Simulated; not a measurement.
Input

```
crystal:
  lattice:
    - [0.0, 3.095, 3.095]
    - [3.095, 0.0, 3.095]
    - [3.095, 3.095, 0.0]
  atoms:
    - { symbol: Sb, position: [0.0, 0.0, 0.0] }
    - { symbol: "Y", position: [0.5, 0.5, 0.5] }
hamiltonian:
  xc: r2scan
  pseudopotentials: { kind: paw_fr }
  dispersion: d4
magnetization:
  noncollinear: true
  spin_orbit: true
kpoints:
  mp_grid: { grid: [8, 8, 8] }
scf:
  occupations: { method: gaussian, width: 0.1 }
output:
  forces: true
  stress: true
  eigenvalues: true
  write_density: true
  write_potential: true
  elf: true
  volumetric_format: npy
```

Command:

```sh
dft run input.yaml --threads 2 --pin off --max-ram 5120MiB --backend cpu --events-out ev --progress --plain --runs-dir out
```

Below, planes, directions and counts refer to the conventional cell (a = 6.19 Å, b = 6.19 Å, c = 6.19 Å, α = 90.00°, β = 90.00°, γ = 90.00°).

Space group Fm-3m.

Theory: Kohn-Sham DFT of a periodic cell, r2SCAN with D4, spin-orbit coupling, built-in PAW.

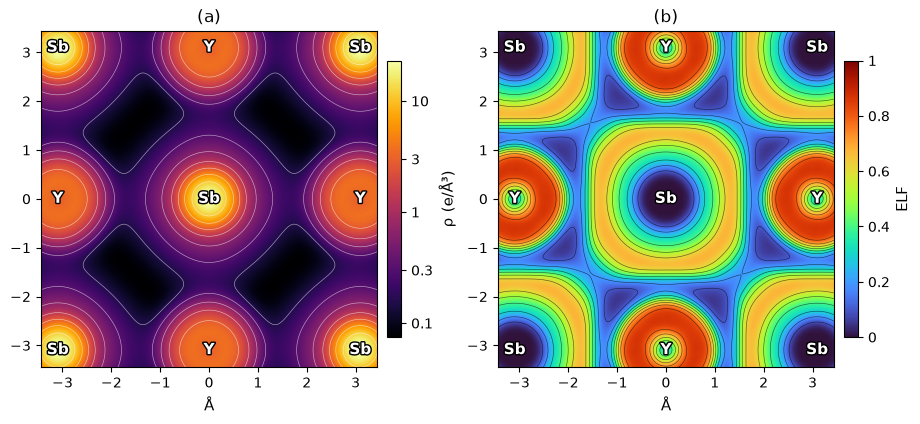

YSb. (a) valence electron density; (b) ELF on the (010) plane of the conventional cell.

The density is the valence pseudo-density of a PAW calculation; it isn't the true density close to the nuclei.

What do the fields say about this system?

Answer. The section cuts through Sb and Y sites.
Y–Sb (3.10 Å): the density is about 0.22 e/Å³ at the midpoint; the ELF peaks at about 0.65 in the valence shell of Sb, 1.4 Å from its nucleus, and drops to about 0.20 between the two atoms.
Between the atoms the lowest density in this plane is 0.07 e/Å³.
The features right at Y lie inside the PAW spheres, where the map follows smoothed inner orbitals and isn't to be read closely.

Does the calculation make it a metal, or give it a gap?

Answer. It is metallic or semimetallic at this level of theory: no gap opens.

The r2SCAN+D4 single point with spin-orbit coupling behind this (2 atoms in its input) needed 14 s on 2 threads of Arm Neoverse V2, with a peak memory of 0.68 GiB. The host was shared, and the program was a development build.
